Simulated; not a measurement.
# Two runs on ZnGa₂Te₄

System: ZnGa₂Te₄ (7 atoms in the cell).
Method of run A: DFT PBE, scalar-relativistic, plane waves, PAW, no spin polarisation.

The structure derives from a Materials Project entry. Text and figures count atoms from 1; the logs count them from 0 in places.

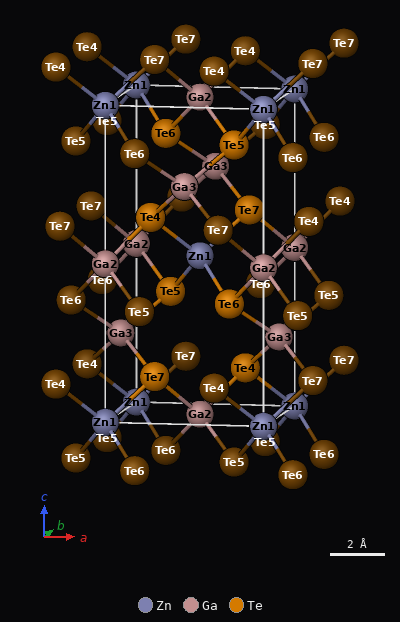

**Figure 1.** The structure (ball-and-stick view of the cell 2 times as large as that of the calculation, set on its symmetry axes, seen slightly off an axis; neighbours outside the cell are drawn fainter; atoms are numbered from 1 in the order of the input). An atom can appear more than once, as a periodic image.

The input, run A:
```yaml
crystal:
  lattice:
    - [6.0137315714, 0.0, 0.0]
    - [0.0, 6.0137315714, 0.0]
    - [-3.0068657857, -3.0068657857, 5.9616955184]
  atoms:
    - { symbol: Zn, position: [0.0, 0.0, 0.0] }
    - { symbol: Ga, position: [0.5, 0.5, 0.0] }
    - { symbol: Ga, position: [0.75, 0.25, 0.5] }
    - { symbol: Te, position: [0.8943658, 0.39751617, 0.26490577] }
    - { symbol: Te, position: [0.1326104, 0.1056342, 0.73509423] }
    - { symbol: Te, position: [0.60248383, 0.62946003, 0.73509423] }
    - { symbol: Te, position: [0.37053997, 0.8673896, 0.26490577] }
basis:
  ecutwfc: 500
  fft_grid_basis: typed
kpoints:
  mp_grid: { grid: [6, 6, 6] }
hamiltonian:
  xc: pbe
  pseudopotentials: { kind: paw }
scf:
  occupations: { method: gaussian, width: 0.05 }
output:
  forces: true
  stress: true
  eigenvalues: true
  bader: true
  write_density: true
  volumetric_format: npy
  elf: true
```

Command:
```bash
dft run input.yaml --threads 2 --pin off --max-ram 4096MiB --backend cpu --events-out ev --progress --plain --runs-dir out
```

Hardware: 2 threads of Intel Xeon @ 2.70GHz, 189 GiB of memory available, shared host.

Output, shortened to warnings, some set-up lines, iterations and results (run A):
```
Basis set: ecut = 500 eV, 5485 PW (Γ), exchange–correlation on 90×90×108 points (8 copies of the dense FFT grid, shifted against one another)
Symmetry: 4 space group operations
k-points: 36 of 216 (time reversal used)
Initial density: superposition of atomic densities (neutral atoms: chi_scale 0, normalization atom), corrected by the library's trained network
[...]
SCF iter   1: F=—  HF=-38807.561769 eV  |F-HF|=—  |Δ(HF+E_count)|=         —  Δρ=9.08e-4  dr2=1.83e-3  ethr=1.77e-3  ⟨swp⟩=6.6  Hψ=8890  notcnv=0  defer=29
SCF iter   2: F=—  HF=-38807.558510 eV  |F-HF|=—  |Δ(HF+E_count)|=   3.26e-3  Δρ=5.92e-4  dr2=6.79e-4  ethr=1.80e-6  ⟨swp⟩=2.7  Hψ=4524  notcnv=0  defer=73
SCF iter   3: F=—  HF=-38807.558527 eV  |F-HF|=—  |Δ(HF+E_count)|=   1.71e-5  Δρ=2.80e-4  dr2=1.66e-4  ethr=6.66e-7  ⟨swp⟩=2.0  Hψ=3182  notcnv=0  defer=73
SCF iter   4: F=—  HF=-38807.558658 eV  |F-HF|=—  |Δ(HF+E_count)|=   1.31e-4  Δρ=1.29e-4  dr2=3.67e-5  ethr=1.62e-7  ⟨swp⟩=2.9  Hψ=3892  notcnv=0  defer=73
SCF iter   5: F=—  HF=-38807.558663 eV  |F-HF|=—  |Δ(HF+E_count)|=   5.44e-6  Δρ=6.84e-5  dr2=1.28e-5  ethr=3.60e-8  ⟨swp⟩=2.0  Hψ=3179  notcnv=0  defer=73
SCF iter   6: F=—  HF=-38807.558671 eV  |F-HF|=—  |Δ(HF+E_count)|=   7.29e-6  Δρ=4.26e-5  dr2=2.68e-6  ethr=1.26e-8  ⟨swp⟩=2.0  Hψ=2807  notcnv=0  defer=73
SCF iter   7: F=—  HF=-38807.558670 eV  |F-HF|=—  |Δ(HF+E_count)|=   6.31e-7  Δρ=1.11e-5  dr2=3.01e-7  ethr=2.62e-9  ⟨swp⟩=2.0  Hψ=3182  notcnv=0  defer=73
SCF iter   8: F=-38807.558670 eV  HF=-38807.558670 eV  |F-HF|=1.21e-8  |Δ(HF+E_count)|=   2.86e-7  Δρ=2.68e-6  dr2=1.47e-8  ethr=9.80e-11  ⟨swp⟩=11.1  Hψ=10214  notcnv=0
SCF 1 converged in 8 iterations: F = -38807.558670 eV  dr2 = 1.47e-8
SCF converged after 8 iterations
Free energy (F): -38807.558670 eV
Harris-Foulkes:  -38807.558670 eV  (|F-HF|=1.21e-8)
Internal energy: -38807.558670 eV  (E = F + TS)
E sigma→0 (E₀):  -38807.558670 eV
Fermi energy:    7.449745 eV
--- Per-component energies (eV) ---
  E_band       = -1265.618171
  E_kinetic    = 1082.822735
  E_local      = -11939.607079  (includes V_loc(G=0)·N_el)
  E_nonlocal   = 223.717619
  E_hartree    = 6346.226023
  E_xc         = -770.856309
  E_vxc        = -582.135756  (∫ρ·V_xc dr)
  E_paw        = -24456.800555  (= ΣΔE_a)
  E_vpaw       = -2742.868337  (= ΣTr[D̂ρ^β])
  E_aug_tail   = -0.000286  (compensation charges beyond the density's cutoff)
  E_ewald      = -9293.060819
  E_smearing   = -0.000000  (= −TS)
  E_closure    = -0.000000  (closes the sum)
  Σ components = -38807.558670   (vs F -38807.558670, Δ=0.00e0)
--- Forces (eV/Å), atoms counted from 1 ---
  atom   1  Zn     0.00000000    -0.00000000     0.00000000
  atom   2  Ga     0.00000000    -0.00000000     0.00000000
  atom   3  Ga    -0.00000000    -0.00000000     0.00000000
  atom   4  Te     0.15935271     0.09722690     0.10520548
  atom   5  Te     0.09722690    -0.15935271    -0.10520548
  atom   6  Te    -0.09722690     0.15935271    -0.10520548
  atom   7  Te    -0.15935271    -0.09722690     0.10520548
  max |Σ_I F_I| component: 1.39e-17 eV/Å
--- Stress (GPa, compression-positive) ---
        1.447103      -0.000000       0.000000
        0.000000       1.447103       0.000000
        0.000000       0.000000       1.369158
  P = ⅓ Tr σ = 1.4211 GPa (14.211 kbar)
--- Bader charges: 7 sites ---
  site symbol  charge [e]  shift [e]
     0     Zn      0.4895     0.0028
     1     Ga      0.6188     0.0005
     2     Ga      0.6171     0.0005
     3     Te     -0.4314     0.0010
     4     Te     -0.4314     0.0010
     5     Te     -0.4314     0.0010
     6     Te     -0.4314     0.0010
  estimated error of the sums over rays = 4.8e-4 e
```

Run B used a changed input.

The two runs side by side:

| quantity | run A | run B |
| --- | --- | --- |
| outcome | converged | converged |
| free energy per atom (eV) | −5543.9370 | −5555.5420 |
| gap on the mesh (eV) | 1.14 | 1.49 |
| pressure (GPa) | 1.42 | −0.03 |
| largest force (eV/Å) | 0.214 | 0.003 |
| SCF iterations | 8 | 8 |
| irreducible k-points | 36 | 36 |
| plane waves at Γ | 5485 | 5485 |
| wall time (shared host) | 82 s | 1.9 min |

What was changed in the input?

The change (lines with − go, lines with + come):
```diff
-  xc: pbe
+  xc: r2scan
-  elf: true
```

The total energies belong to different methods, so their difference says nothing on which is more stable or more accurate. The gap on the mesh goes from 1.14 to 1.49 eV. The pressure goes from 1.42 to −0.03 GPa. The largest force goes from 0.214 to 0.003 eV/Å. The functional changes from PBE to r2SCAN. The number of SCF iterations is the same.

Output, shortened to warnings, some set-up lines, iterations and results (run B):
```
Basis set: ecut = 500 eV, 5485 PW (Γ), exchange–correlation on 180×180×216 points (64 copies of the dense FFT grid, shifted against one another)
Symmetry: 4 space group operations
k-points: 36 of 216 (time reversal used)
Initial density: superposition of atomic densities (neutral atoms: chi_scale 0, normalization atom), corrected by the library's trained network
[...]
SCF iter   1: F=—  HF=-38888.782719 eV  |F-HF|=—  |Δ(HF+E_count)|=         —  Δρ=8.15e-3  dr2=6.25e-2  dr2_τ=9.05e-3  ethr=1.77e-3  ⟨swp⟩=6.4  Hψ=8744  notcnv=0  defer=20
SCF iter   2: F=—  HF=-38888.795470 eV  |F-HF|=—  |Δ(HF+E_count)|=   1.28e-2  Δρ=1.77e-3  dr2=6.13e-3  dr2_τ=2.54e-4  ethr=6.12e-5  ⟨swp⟩=2.0  Hψ=3951  notcnv=0  defer=153
SCF iter   3: F=—  HF=-38888.793731 eV  |F-HF|=—  |Δ(HF+E_count)|=   1.74e-3  Δρ=1.81e-3  dr2=3.66e-3  dr2_τ=2.79e-5  ethr=6.01e-6  ⟨swp⟩=2.0  Hψ=3304  notcnv=0  defer=81
SCF iter   4: F=—  HF=-38888.794284 eV  |F-HF|=—  |Δ(HF+E_count)|=   5.52e-4  Δρ=6.27e-4  dr2=4.88e-4  dr2_τ=8.00e-6  ethr=3.58e-6  ⟨swp⟩=2.0  Hψ=3195  notcnv=0  defer=81
SCF iter   5: F=—  HF=-38888.794043 eV  |F-HF|=—  |Δ(HF+E_count)|=   2.40e-4  Δρ=1.55e-4  dr2=4.32e-5  dr2_τ=8.82e-7  ethr=4.79e-7  ⟨swp⟩=2.0  Hψ=3455  notcnv=0  defer=81
SCF iter   6: F=—  HF=-38888.794036 eV  |F-HF|=—  |Δ(HF+E_count)|=   6.68e-6  Δρ=5.12e-5  dr2=6.45e-6  dr2_τ=1.32e-7  ethr=4.24e-8  ⟨swp⟩=2.5  Hψ=3804  notcnv=0  defer=55
SCF iter   7: F=—  HF=-38888.794037 eV  |F-HF|=—  |Δ(HF+E_count)|=   1.81e-7  Δρ=1.97e-5  dr2=1.22e-6  dr2_τ=6.72e-9  ethr=6.33e-9  ⟨swp⟩=2.0  Hψ=3857  notcnv=0  defer=55
SCF iter   8: F=-38888.794037 eV  HF=-38888.794037 eV  |F-HF|=4.60e-9  |Δ(HF+E_count)|=   2.33e-7  Δρ=5.60e-6  dr2=7.40e-8  dr2_τ=1.25e-9  ethr=9.80e-11  ⟨swp⟩=7.3  Hψ=9756  …
SCF 1 converged in 8 iterations: F = -38888.794037 eV  dr2 = 7.40e-8
SCF converged after 8 iterations
Free energy (F): -38888.794037 eV
Harris-Foulkes:  -38888.794037 eV  (|F-HF|=4.60e-9)
Internal energy: -38888.794037 eV  (E = F + TS)
E sigma→0 (E₀):  -38888.794037 eV
Fermi energy:    7.385616 eV
--- Per-component energies (eV) ---
  E_band       = -1337.665310
  E_kinetic    = 1079.380698
  E_local      = -11947.728310  (includes V_loc(G=0)·N_el)
  E_nonlocal   = 231.258406
  E_hartree    = 6354.266912
  E_xc         = -707.114537
  E_vxc        = -615.943951  (∫ρ·V_xc dr)
  E_paw        = -24605.446763  (= ΣΔE_a)
  E_vpaw       = -2829.482961  (= ΣTr[D̂ρ^β])
  E_aug_tail   = -0.000287  (compensation charges beyond the density's cutoff)
  E_vtau       = 36.311362  (kinetic-family band-sum trace: ∫τ·v_τ [+ j·A + Jᵃ·Aᵃ] dr)
  E_ewald      = -9293.060819
  E_core_change = -0.349337  (= ΣΔE_core)
  E_smearing   = -0.000000  (= −TS)
  E_closure    = -0.000000  (closes the sum)
  Σ components = -38888.794037   (vs F -38888.794037, Δ=0.00e0)
--- Forces (eV/Å), atoms counted from 1 ---
  atom   1  Zn     0.00000000    -0.00000000     0.00000000
  atom   2  Ga     0.00000000    -0.00000000     0.00000000
  atom   3  Ga    -0.00000000     0.00000000     0.00000000
  atom   4  Te    -0.00172179    -0.00200134     0.00080932
  atom   5  Te    -0.00200134     0.00172179    -0.00080932
  atom   6  Te     0.00200134    -0.00172179    -0.00080932
  atom   7  Te     0.00172179     0.00200134     0.00080932
  max |Σ_I F_I| component: 1.13e-17 eV/Å
--- Stress (GPa, compression-positive) ---
       -0.007070       0.000000      -0.000000
       -0.000000      -0.007070       0.000000
        0.000000       0.000000      -0.077616
  P = ⅓ Tr σ = -0.0306 GPa (-0.306 kbar)
--- Bader charges: 7 sites ---
  site symbol  charge [e]  shift [e]
     0     Zn      0.5772     0.0028
     1     Ga      0.6945     0.0006
     2     Ga      0.6922     0.0006
     3     Te     -0.4910     0.0010
     4     Te     -0.4910     0.0010
     5     Te     -0.4910     0.0010
     6     Te     -0.4910     0.0010
  estimated error of the sums over rays = 4.2e-4 e
```
